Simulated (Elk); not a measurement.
# Does EuCd2P2 carry moments in Elk?

Wanted: the moments of EuCd2P2 and the energy gained by spin polarisation.

Method: PBE; all-electron APW+lo, Dirac cores, scalar-relativistic bands, in Elk 11.2.3 (patched build).

**1. The structure**

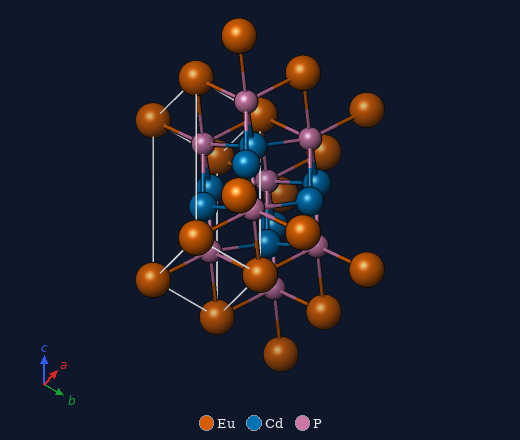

The starting structure, seen from a free direction (europium orange, cadmium blue, phosphorus pink). 2×2×1 cells are drawn. Bonds to atoms that aren't drawn are left out. Some periodic images of atoms are drawn too.

The cell comes from a database of computed structures and need not be the stable phase.

**2. Order 1, typed as ferro +**

The parallel start comes first: it fits the smallest cell, keeps the most symmetry and shows whether parallel moments form.

Moments are seeded by fields in the spheres (the last three columns under atoms), set against the wanted direction and reduced each loop.

elk.in reads:

```
tasks
  0

xctype
  20

reducebf
  0.6

epsengy
  1e-05

maxscl
  100

rgkmax
  7.0

nempty
  12

swidth
  0.003

lmaxi
  3

spinpol
  .true.

sppath
  './'

avec
  8.20089841623 0.00000000000 0.00000000000
  -4.10044920812 7.10218636227 0.00000000000
  0.00000000000 0.00000000000 13.47869253067

atoms
  3
  'Eu.in'
  1
  0.0000000000 0.0000000000 0.0000000000   0.000000 0.000000 -0.375000
  'Cd.in'
  2
  0.6666666700 0.3333333300 0.3615911800   0.000000 0.000000 0.000000
  0.3333333300 0.6666666700 0.6384088200   0.000000 0.000000 0.000000
  'P.in'
  2
  0.6666666700 0.3333333300 0.7529723400   0.000000 0.000000 0.000000
  0.3333333300 0.6666666700 0.2470276600   0.000000 0.000000 0.000000

ngridk
  6 6 6
```

On the command line:

```bash
$ OMP_NUM_THREADS=2 elk
```

Numbers of over 12 decimals in the logs are rounded to 6 here.

Output:

```text
Warning(gndstate): core states of species 2 leak from the muffin-tin :   0.2433957507E-03
Warning(gndstate): core states of species 3 leak from the muffin-tin :   0.3097542710E-03

--- INFO.OUT ---
┌─────────────────────────┐
│ Elk code version 11.2.3 │
└─────────────────────────┘

All units are atomic (Hartree, Bohr, etc.)

┌─────────────────────────────────────────────────┐
│ Ground-state run starting from atomic densities │
└─────────────────────────────────────────────────┘

Lattice vectors :
   8.200898416       0.000000000       0.000000000
  -4.100449208       7.102186362       0.000000000
   0.000000000       0.000000000       13.47869253

Reciprocal lattice vectors :
  0.7661581681      0.4423416246      -0.000000000
   0.000000000      0.8846832492       0.000000000
   0.000000000      -0.000000000      0.4661568838

Unit cell volume      :    785.0571312
Brillouin zone volume :   0.3159645376

Muffin-tin inner radius fraction :   0.1000000000E-01

Nuclei treated as point charges

Species : 1 (Eu)
 parameters loaded from : Eu.in
 name : europium
 nuclear charge    :   -63.00000000
 electronic charge :    63.00000000
 atomic mass :    277013.4259
 muffin-tin radius :    2.800000000
 number of radial points in muffin-tin :   1393
 inner part over the whole radius :   0.9899008687E-02
 number on inner part of muffin-tin    :    997
 approximate nuclear radius :   0.9548609764E-04
 number of mesh points to nuclear radius :    510
 atomic positions (lattice), magnetic fields (Cartesian) :
  1 :   0.00000000  0.00000000  0.00000000    0.00000000  0.00000000 -0.37500000

Species : 2 (Cd)
 parameters loaded from : Cd.in
 name : cadmium
 nuclear charge    :   -48.00000000
 electronic charge :    48.00000000
 atomic mass :    204912.7176
 muffin-tin radius :    2.600000000
 number of radial points in muffin-tin :   1193
 inner part over the whole radius :   0.9972693929E-02
 number on inner part of muffin-tin    :    850
 approximate nuclear radius :   0.8708852602E-04
 number of mesh points to nuclear radius :    426
 atomic positions (lattice), magnetic fields (Cartesian) :
  1 :  -0.33333333  0.33333333  0.36159118    0.00000000  0.00000000  0.00000000
  2 :   0.33333333 -0.33333333 -0.36159118    0.00000000  0.00000000  0.00000000

Species : 3 (P)
 parameters loaded from : P.in
 name : phosphorus
 nuclear charge    :   -15.00000000
 electronic charge :    15.00000000
 atomic mass :    56461.71230
 muffin-tin radius :    2.200000000
 number of radial points in muffin-tin :    793
 inner part over the whole radius :   0.9987340520E-02
 number on inner part of muffin-tin    :    554
 approximate nuclear radius :   0.6081821256E-04
 number of mesh points to nuclear radius :    248
 atomic positions (lattice), magnetic fields (Cartesian) :
  1 :  -0.33333333  0.33333333 -0.24702766    0.00000000  0.00000000  0.00000000
  2 :   0.33333333 -0.33333333  0.24702766    0.00000000  0.00000000  0.00000000

Total number of atoms per unit cell :    5
Total muffin-tin volume :    328.4011521
 ratio of muffin-tin to unit cell volume :   0.4183149723

Spin treatment :
 spin-polarised
 global magnetic field (Cartesian) :    0.000000000       0.000000000       0.000000000
 collinear magnetisation in z-direction

Number of Bravais lattice symmetries :   24
Number of crystal symmetries         :   12
Crystal has inversion symmetry
Real symmetric eigensolver will be used

k-point grid :      6     6     6
k-point offset :    0.000000000       0.000000000       0.000000000
k-point set is reduced with full crystal symmetry group
Total number of k-points :       34

Muffin-tin radius times maximum |G+k| :    7.000000000
 using average radius
Maximum |G+k| for APW functions       :    2.822580645
Maximum (1/2)|G+k|²                   :    3.983480749
Maximum |G| for potential and density :    12.00000000
Constant for pseudocharge density :    8
 order of it for each species :   15  15  15
 order of it for pair densities of each species (exact exchange by exxq0 0: 15) :   12  11   6
Radial integration step length :    1

G-vector grid sizes :     32    32    54
Number of G-vectors :    22959

Maximum angular momentum used for
 APW functions            :    8
 outer part of muffin-tin :    6
 inner part of muffin-tin :    3

Total nuclear charge    :   -189.0000000
Total core charge       :    126.0000000
Total valence charge    :    63.00000000
Total excess charge     :    0.000000000
Total electronic charge :    189.0000000

Effective Wigner radius, rₛ :   0.9972030921

Number of empty states         :     60
Total number of valence states :    184
Total number of core states    :    126

Third-order local-orbitals added for an l without core states : T
Total number of local-orbitals :     78

Exchange-correlation functional :     20     0     0
 Perdew-Burke-Ernzerhof, Phys. Rev. Lett. 77, 3865 (1996)
 gradient requirement :    1
 generalised gradient approximation (GGA)

Smearing type :    3
 Fermi-Dirac
Smearing width :   0.3000000000E-02
Effective electronic temperature (K) :    947.3250744

Mixing type :    3
 Broyden mixing, J. Phys. A: Math. Gen. 17, L317 (1984)

Kohn-Sham potential initialised from atomic data

┌──────────────────────────────┐
│ Self-consistent loop started │
└──────────────────────────────┘

┌─────────────────┐
│ Loop number : 1 │
└─────────────────┘

Energies :
 Fermi                       :     0.151626
 sum of occupied eigenvalues :     -13791.432750430
 electron kinetic            :      24200.392173089
 core electron kinetic       :      23648.680805191
 Coulomb                     :     -46331.555875777
 Coulomb potential           :     -37254.485900064
 nuclear-nuclear             :     -2174.9700568355
 electron-nuclear            :     -51103.423907953
 Hartree                     :      6946.8380890121
 Madelung                    :     -27704.312925745
 xc potential                :     -736.88831783566
 xc effective B-field        :    -0.455391
 external B-field            :      0.000000
 exchange                    :     -588.19036217794
 correlation                 :     -9.890473
 electron entropic           :    -0.71044805513169E-02
 total energy                :     -22729.251642691
 (external B-field energy excluded from total)

Density of states at Fermi energy :    224.7628675
 (states/Hartree/unit cell)

Estimated indirect band gap :   0.1823447378E-03
 from k-point 12 to k-point 8
Estimated direct band gap   :   0.5425095027E-03
 at k-point 8

Charges :
 core                        :    126.0000000
 valence                     :    63.00000000
 interstitial                :    8.357196432
 muffin-tins (core leakage)
  species : 1 (Eu)
[...]
atom 2                    :   0.7338391974E-02
 total in muffin-tins        :    6.049296523
 total moment                :    6.362282498

┌─────────────────┐
│ Loop number : 2 │
└─────────────────┘

Energies :
 Fermi                       :     0.148372
 sum of occupied eigenvalues :     -13791.805625093
 electron kinetic            :      24202.468437038
 core electron kinetic       :      23646.809379745
 Coulomb                     :     -46335.683078577
 Coulomb potential           :     -37246.969786327
 nuclear-nuclear             :     -2174.9700568355
 electron-nuclear            :     -51119.207115473
 Hartree                     :      6958.4940937316
 Madelung                    :     -27712.198185413
 xc potential                :     -746.83273651360
 xc effective B-field        :    -0.490586
 external B-field            :      0.000000
 exchange                    :     -588.52319481577
 correlation                 :     -9.892500
 electron entropic           :    -0.59994230698709E-02
 total energy                :     -22731.636336001
 (external B-field energy excluded from total)

Density of states at Fermi energy :    184.3223687
 (states/Hartree/unit cell)

Estimated indirect band gap :   0.6603535138E-03
 from k-point 8 to k-point 30
Estimated direct band gap   :   0.7901643420E-03
 at k-point 30

Charges :
 core                        :    126.0000000
 valence                     :    63.00000000
 interstitial                :    8.244317824
 muffin-tins (core leakage)
  species : 1 (Eu)
   atom 1                    :    60.56531747     (  0.1906298957E-04)
  species : 2 (Cd)
   atom 1                    :    46.44455938     (  0.2565727420E-03)
   atom 2                    :    46.44455938     (  0.2565727420E-03)
  species : 3 (P)
   atom 1                    :    13.65062297     (  0.3072578606E-03)
   atom 2                    :    13.65062297     (  0.3072578606E-03)
 total in muffin-tins        :    180.7556822
 total calculated charge     :    188.9981489
 total charge                :    189.0000000
 error                       :   0.1851097879E-02

Moments :
 interstitial                :   0.3084094893
 muffin-tins
  species : 1 (Eu)
   atom 1                    :    6.218603680
  species : 2 (Cd)
   atom 1                    :   0.2138016181E-01
   atom 2                    :   0.2138016181E-01
  species : 3 (P)
   atom 1                    :   0.6680051581E-02
   atom 2                    :   0.6680051581E-02
 total in muffin-tins        :    6.274724107
 total moment                :    6.583133596

RMS change in Kohn-Sham potential (target) :    2.464921241     (  0.1000000000E-05)
Absolute change in total energy (target)   :    2.384693310     (  0.1000000000E-04)

[... loops 3 to 21 left out ...]

┌──────────────────┐
│ Loop number : 22 │
└──────────────────┘

Energies :
 Fermi                       :     0.237966
 sum of occupied eigenvalues :     -13777.826284720
 electron kinetic            :      24221.429420021
 core electron kinetic       :      23648.148688617
 Coulomb                     :     -46350.633549952
 Coulomb potential           :     -37216.937969376
 nuclear-nuclear             :     -2174.9700568355
 electron-nuclear            :     -51178.976043279
 Hartree                     :      7003.3125501620
 Madelung                    :     -27742.164565264
 xc potential                :     -781.72093358429
 xc effective B-field        :    -0.596802
 external B-field            :      0.000000
 exchange                    :     -589.71594505413
 correlation                 :     -9.909273
 electron entropic           :    -0.11025059806482E-02
 total energy                :     -22728.830450673
 (external B-field energy excluded from total)

Density of states at Fermi energy :    26.96038050
 (states/Hartree/unit cell)

Estimated indirect band gap :   0.1130953050E-02
 from k-point 18 to k-point 8
Estimated direct band gap   :   0.1959710740E-02
 at k-point 18

Charges :
 core                        :    126.0000000
 valence                     :    63.00000000
 interstitial                :    7.894980789
 muffin-tins (core leakage)
  species : 1 (Eu)
   atom 1                    :    61.10088692     (  0.1825268708E-04)
  species : 2 (Cd)
   atom 1                    :    46.68463989     (  0.2433957502E-03)
   atom 2                    :    46.68463989     (  0.2433957502E-03)
  species : 3 (P)
   atom 1                    :    13.31742626     (  0.3097542717E-03)
   atom 2                    :    13.31742626     (  0.3097542717E-03)
 total in muffin-tins        :    181.1050192
 total calculated charge     :    188.9983565
 total charge                :    189.0000000
 error                       :   0.1643490912E-02

Moments :
 interstitial                :   0.1907589231
 muffin-tins
  species : 1 (Eu)
   atom 1                    :    6.828542242
  species : 2 (Cd)
   atom 1                    :   0.1825037038E-02
   atom 2                    :   0.1825037038E-02
  species : 3 (P)
   atom 1                    :  -0.2628513508E-01
   atom 2                    :  -0.2628513508E-01
 total in muffin-tins        :    6.779622046
 total moment                :    6.970380969

RMS change in Kohn-Sham potential (target) :   0.8255832150E-07 (  0.1000000000E-05)
Absolute change in total energy (target)   :   0.1704156603E-05 (  0.1000000000E-04)

Convergence targets achieved

┌──────────────────┐
│ Loop number : 23 │
└──────────────────┘

Energies :
 Fermi                       :     0.237966
 sum of occupied eigenvalues :     -13777.826282982
 electron kinetic            :      24221.429424605
 core electron kinetic       :      23648.148690899
 Coulomb                     :     -46350.633552662
 Coulomb potential           :     -37216.937964368
 nuclear-nuclear             :     -2174.9700568355
 electron-nuclear            :     -51178.976053708
 Hartree                     :      7003.3125578817
 Madelung                    :     -27742.164570478
 xc potential                :     -781.72094139821
 xc effective B-field        :    -0.596802
 external B-field            :      0.000000
 exchange                    :     -589.71594529098
 correlation                 :     -9.909273
 electron entropic           :    -0.11025027587485E-02
 total energy                :     -22728.830449031
 (external B-field energy excluded from total)

Density of states at Fermi energy :    26.96029914
 (states/Hartree/unit cell)

Estimated indirect band gap :   0.1130897317E-02
 from k-point 18 to k-point 8
Estimated direct band gap   :   0.1959641846E-02
 at k-point 18

Charges :
 core                        :    126.0000000
 valence                     :    63.00000000
 interstitial                :    7.894980743
 muffin-tins (core leakage)
  species : 1 (Eu)
   atom 1                    :    61.10088711     (  0.1825268949E-04)
  species : 2 (Cd)
   atom 1                    :    46.68463983     (  0.2433957507E-03)
   atom 2                    :    46.68463983     (  0.2433957507E-03)
  species : 3 (P)
   atom 1                    :    13.31742625     (  0.3097542710E-03)
   atom 2                    :    13.31742625     (  0.3097542710E-03)
 total in muffin-tins        :    181.1050193
 total calculated charge     :    188.9983565
 total charge                :    189.0000000
 error                       :   0.1643490880E-02

Moments :
 interstitial                :   0.1907589261
 muffin-tins
  species : 1 (Eu)
   atom 1                    :    6.828542655
  species : 2 (Cd)
   atom 1                    :   0.1825003736E-02
   atom 2                    :   0.1825003736E-02
  species : 3 (P)
   atom 1                    :  -0.2628534874E-01
   atom 2                    :  -0.2628534874E-01
 total in muffin-tins        :    6.779621965
 total moment                :    6.970380891

┌──────────────────────────────┐
│ Self-consistent loop stopped │
└──────────────────────────────┘

Warning : core states of species 2 leak from the muffin-tin :   0.2433957507E-03

Warning : core states of species 3 leak from the muffin-tin :   0.3097542710E-03

Wrote STATE.OUT
```

Elapsed: 20 min, on 2 threads of Arm Neoverse N1, shared host; peak memory 0.37 GiB.

Spin moment in the muffin-tin sphere by atom:

| atom | spin moment in the muffin-tin sphere (μB) |
| --- | --- |
| Eu1 | 6.83 |
| Cd2 | 0.00 |
| Cd3 | 0.00 |
| P4 | -0.03 |
| P5 | -0.03 |

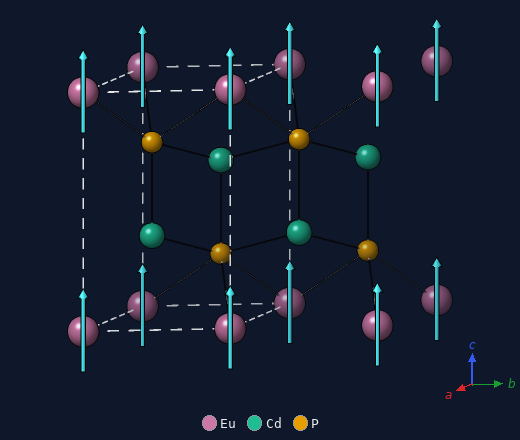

Spin moment in the muffin-tin sphere as arrows, the longest 6.83 μB. Up and down stand for the sign. Arrows give size and sign along the axis of quantisation, drawn up and down the page. Bonds to atoms that aren't drawn are left out. 1×2×1 cells are drawn. Some periodic images of atoms are drawn too.

Numbers from this step:

```
density of states at the Fermi level : 0.9908 states/eV/cell
moment between the spheres           : 0.1908 μB
magnetization                        : 6.970 μB
final state                          : ferromagnetic
```

After 23 cycles the largest moment stands at 6.83 μB.

(Part 1 of 2 ends here.)

[Logs and program files are shortened in this print: banners, set-up blocks, solver, clock and traceback lines can be left out without a mark of their own.]

[Logs are printed without paths, hosts, clocks, repeated set-up lines and the standing remarks that a program may print on its own settings, such as how far it seeks lower states.]

[Hosts, paths, dates, database ids (printed as entryN), source tags and the programs' standing remarks are cut or masked in the printed files.]

[Where a cell is said to come from a database of computed structures, the database is the Materials Project.]
